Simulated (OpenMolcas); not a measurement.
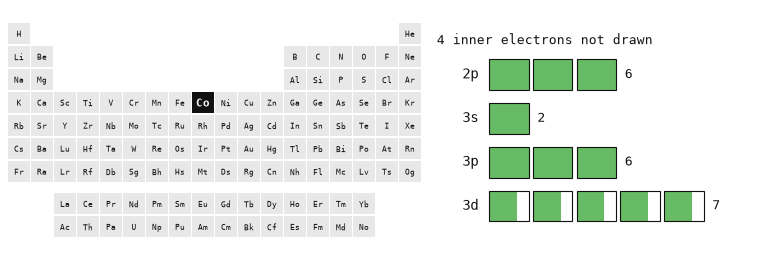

Left, the place of cobalt in the periodic table; right, the outer shells of the leading configuration of the lowest level: a box for each of the 2l + 1 orbitals, shaded by the share of the shell that is filled, with the electron count at the right.

# Run report: Co²⁺, multiconfigurational calculation (part 1 of 2)

System: Co²⁺, among 3 point charges of −2 e at 1.99 Å, trigonal planar (D3h), whose field is part of the energies.
Method: state-averaged CASSCF, active space 7 electrons in the shell 3d, basis ANO-RCC-VDZP, DKH2 scalar Hamiltonian, spin-orbit coupling by RASSI with atomic mean-field integrals (OpenMolcas).

## Input file
```
&GATEWAY
Coord
1

Co 0.0 0.0 0.0
Basis=ANO-RCC-VDZP
Group=NoSym
NoMove
AngMom=0.0 0.0 0.0
AMFI
XField
3 Angstrom 0
1.990000 0.000000 0.000000 -2.000000
-0.995000 1.723391 0.000000 -2.000000
-0.995000 -1.723391 0.000000 -2.000000
&SEWARD
&RASSCF
FileOrb=start.orb
Symmetry=1
Spin=4
nActEl=7 0 0
Inactive=9
Ras2=5
CIRoot=10 10 1
SDav=10
CIMx=300
Iter=120 100
PrWF=0.3
OrbListing=Nothing
MaxOrb=0
>>> COPY $Project.JobIph JOB001
&RASSCF
FileOrb=start.orb
Symmetry=1
Spin=2
nActEl=7 0 0
Inactive=9
Ras2=5
CIRoot=40 40 1
SDav=40
CIMx=300
Iter=120 100
PrWF=0.3
OrbListing=Nothing
MaxOrb=0
>>> COPY $Project.JobIph JOB002
&RASSI
NrOfJobIphs=2 10 40
1 2 3 4 5 6 7 8 9 10
1 2 3 4 5 6 7 8 9 10 11 12 13 14 15 16 17 18 19 20 21 22 23 24 25 26 27
28 29 30 31 32 33 34 35 36 37 38 39 40
IphNames
JOB001
JOB002
EJob
SpinOrbit
DIPRint=1.0
SOCoupling=1000.0
Subsets=2
Property=9
'ANGMOM' 1 'ANGMOM' 2 'ANGMOM' 3 'MLTPL  1' 1 'MLTPL  1' 2 'MLTPL  1' 3
'AMFI' 1 'AMFI' 2 'AMFI' 3
SOProperty=3
'ANGMOM' 1 'ANGMOM' 2 'ANGMOM' 3
```

The file start.orb holds starting orbitals from an earlier step. A driver script formed the levels outside the program, from RASSI's spin-orbit matrix and the active-space energies, averaged over the components of each term or state.

Run as:
```bash
OMP_NUM_THREADS=1 MOLCAS_MEM=1689 MOLCAS_PROJECT=a pymolcas a.inp > a.log  # once for each step of the input, in one work folder
```

## Output (extracts)
```
--- SEWARD ---
Basis set label: CO.ANO-RCC...5S4P2D1F.

      Electronic valence basis set:
      ------------------
      Associated Effective Charge  27.000000 au
      Associated Actual Charge     27.000000 au
      Nuclear Model: Point charge

      Shell  nPrim  nBasis  Cartesian Spherical Contaminant
         s      21       5        X
         p      15       4        X
         d      10       2                 X
         f       6       1                 X
                  Relativistic Douglas-Kroll-Hess integrals:
                    - DKH order of Hamiltonian: 2
                    - DKH order of Properties : 0
                  Atomic mean-field integrals
--- RASSCF ---
Wave function specifications:
      -----------------------------

      Number of closed shell electrons          18
      Number of electrons in active shells       7
      Max number of holes in RAS1 space          0
      Max nr of electrons in RAS3 space          0
      Number of inactive orbitals                9
      Number of active orbitals                  5
      Number of secondary orbitals              20
      Spin quantum number                      1.5
      State symmetry                             1
Orbital specifications:
      -----------------------

      Symmetry species                           1
                                                 a
      Frozen orbitals                            0
      Inactive orbitals                          9
      Active orbitals                            5
      RAS1 orbitals                              0
      RAS2 orbitals                              5
      RAS3 orbitals                              0
      Secondary orbitals                        20
      Deleted orbitals                           0
      Number of basis functions                 34
      Number of CSFs                            10
      Number of root(s) required                10
      Iter CI   SX   CI       RASSCF       Energy    max ROT     max BLB   max BLB  Level Ln srch  Step   QN
          iter iter root      energy       change     param      element    value   shift minimum  type update
 Nr of preliminary CI iterations:   1
      Total energies have been shifted. Add                -1000.00 au
        1   1    7    0  -394.11862111    0.00E+00  -8.79E-02   14  27 1  2.57E-01*  0.20   0.00    SX    NO
        2   1    8    0  -394.16502697   -4.64E-02* -4.91E-02    9  22 1  2.05E-01*  0.43   0.00    SX    NO
        3   1    8    0  -394.18353626   -1.85E-02*  3.09E-02    7  20 1 -1.16E-01*  0.26   0.00    SX    NO
        4   1    8    0  -394.18891591   -5.38E-03* -2.32E-02    9  22 1  8.12E-02*  0.37   0.00    SX    NO
        5   1    7    0  -394.19188193   -2.97E-03* -8.68E-03    7  20 1 -5.76E-02*  0.29   0.61    QN   YES
        6   1    6    0  -394.19423906   -2.36E-03*  4.28E-03   12  15 1 -4.72E-03*  0.32   1.03    QN   YES
        7   1    6    0  -394.19428696   -4.79E-05*  4.10E-03   12  15 1 -2.57E-03*  0.32   1.97    LS   YES
        8   1    6    0  -394.19430218   -1.52E-05* -7.50E-04    9  22 1  2.05E-03*  0.32   1.01    QN   YES
        9   1    5    0  -394.19430520   -3.02E-06*  1.36E-04    7  20 1  2.85E-04*  0.32   1.17    QN   YES
       10   1    4    0  -394.19430534   -1.32E-07* -5.78E-05   14  17 1 -6.31E-05   0.32   1.20    QN   YES
       11   1    4    0  -394.19430535   -1.17E-08*  1.35E-05    9  22 1 -2.36E-05   0.32   1.20    QN   YES
       12   1    3    0  -394.19430535   -6.85E-10  -1.43E-06    9  22 1 -3.99E-06   0.32   1.09    QN   YES
      Convergence after 12 iterations
       13   1    3    0  -394.19430535   -1.82E-11  -1.43E-06   13  26 1 -9.34E-07   0.32   1.09    QN   YES
      Natural orbitals and occupation numbers for root  1
      sym 1:   1.059525   1.940475   1.000000   1.940475   1.059525
      Natural orbitals and occupation numbers for root  2
      sym 1:   1.151524   1.151524   1.000000   1.848476   1.848476
      Natural orbitals and occupation numbers for root  3
      sym 1:   1.151524   1.848476   1.848476   1.151524   1.000000
::    RASSCF root number  1 Total energy:  -1394.23537844
::    RASSCF root number  2 Total energy:  -1394.23446574
::    RASSCF root number  3 Total energy:  -1394.23446574
::    RASSCF root number  4 Total energy:  -1394.21998391
::    RASSCF root number  5 Total energy:  -1394.21998391
::    RASSCF root number  6 Total energy:  -1394.20678019
::    RASSCF root number  7 Total energy:  -1394.20675050
::    RASSCF root number  8 Total energy:  -1394.14627914
::    RASSCF root number  9 Total energy:  -1394.14627914
::    RASSCF root number 10 Total energy:  -1394.09268677
--- RASSCF ---
Wave function specifications:
      -----------------------------

      Number of closed shell electrons          18
      Number of electrons in active shells       7
      Max number of holes in RAS1 space          0
      Max nr of electrons in RAS3 space          0
      Number of inactive orbitals                9
      Number of active orbitals                  5
      Number of secondary orbitals              20
      Spin quantum number                      0.5
      State symmetry                             1
Orbital specifications:
      -----------------------

      Symmetry species                           1
                                                 a
      Frozen orbitals                            0
      Inactive orbitals                          9
      Active orbitals                            5
      RAS1 orbitals                              0
      RAS2 orbitals                              5
      RAS3 orbitals                              0
      Secondary orbitals                        20
      Deleted orbitals                           0
      Number of basis functions                 34
      Number of CSFs                            40
      Number of root(s) required                40
      Iter CI   SX   CI       RASSCF       Energy    max ROT     max BLB   max BLB  Level Ln srch  Step   QN
          iter iter root      energy       change     param      element    value   shift minimum  type update
 Nr of preliminary CI iterations:   1
      Total energies have been shifted. Add                -1000.00 au
        1   1    7    0  -394.07368175    0.00E+00   6.19E-03   10  23 1 -1.70E-02*  0.31   0.00    SX    NO
        2   1    7    0  -394.07394592   -2.64E-04* -3.04E-03    8  21 1 -1.57E-02*  0.30   0.00    SX    NO
        3   1    6    0  -394.07400657   -6.06E-05*  2.43E-03    7  22 1  8.02E-03*  0.31   0.00    SX    NO
        4   1    6    0  -394.07403526   -2.87E-05*  1.78E-03    9  20 1 -6.71E-03*  0.30   0.00    SX    NO
        5   1    6    0  -394.07404994   -1.47E-05* -7.50E-04    7  22 1  4.71E-03*  0.31   0.58    LS   YES
        6   1    5    0  -394.07406709   -1.71E-05* -1.59E-04   12  15 1 -1.80E-04*  0.30   1.00    QN   YES
        7   1    5    0  -394.07406719   -9.91E-08* -1.52E-04   12  15 1 -9.51E-05   0.30   1.96    LS   YES
        8   1    5    0  -394.07406722   -3.11E-08*  1.94E-05    7  22 1  3.78E-05   0.30   1.00    QN   YES
        9   1    4    0  -394.07406722   -4.02E-09   1.33E-05    7  22 1  1.54E-05   0.30   1.52    QN   YES
      Convergence after  9 iterations
       10   1    4    0  -394.07406722   -6.70E-10   1.33E-05   10  18 1  2.28E-06   0.30   1.52    QN   YES
      Natural orbitals and occupation numbers for root  1
      sym 1:   1.116129   1.767271   1.116064   1.768245   1.232290
      Natural orbitals and occupation numbers for root  2
      sym 1:   1.116053   1.768245   1.116141   1.767271   1.232290
      Natural orbitals and occupation numbers for root  3
      sym 1:   1.185119   1.500000   1.185119   1.500000   1.629762
::    RASSCF root number  1 Total energy:  -1394.14925179
::    RASSCF root number  2 Total energy:  -1394.14925179
::    RASSCF root number  3 Total energy:  -1394.14633267
::    RASSCF root number  4 Total energy:  -1394.14617162
::    RASSCF root number  5 Total energy:  -1394.14424562
::    RASSCF root number  6 Total energy:  -1394.14424562
::    RASSCF root number  7 Total energy:  -1394.14159461
::    RASSCF root number  8 Total energy:  -1394.14159460
::    RASSCF root number  9 Total energy:  -1394.13620548
::    RASSCF root number 10 Total energy:  -1394.13620548
::    RASSCF root number 11 Total energy:  -1394.13367369
::    RASSCF root number 12 Total energy:  -1394.12801583
::    RASSCF root number 13 Total energy:  -1394.12801582
::    RASSCF root number 14 Total energy:  -1394.12085034
::    RASSCF root number 15 Total energy:  -1394.11777334
::    RASSCF root number 16 Total energy:  -1394.11777334
::    RASSCF root number 17 Total energy:  -1394.10751743
::    RASSCF root number 18 Total energy:  -1394.10374593
::    RASSCF root number 19 Total energy:  -1394.10374593
::    RASSCF root number 20 Total energy:  -1394.10327564
::    RASSCF root number 21 Total energy:  -1394.10315678
::    RASSCF root number 22 Total energy:  -1394.09357714
::    RASSCF root number 23 Total energy:  -1394.09357695
::    RASSCF root number 24 Total energy:  -1394.09357695
::    RASSCF root number 25 Total energy:  -1394.08966119
::    RASSCF root number 26 Total energy:  -1394.08966119
::    RASSCF root number 27 Total energy:  -1394.08423756
::    RASSCF root number 28 Total energy:  -1394.08423756
::    RASSCF root number 29 Total energy:  -1394.03121752
::    RASSCF root number 30 Total energy:  -1394.03097395
```

(Continued in part 2.) Outcome of the run: converged.

Timing: the OpenMolcas run behind this took 9.8 s (wall time) on one thread (processor not recorded).
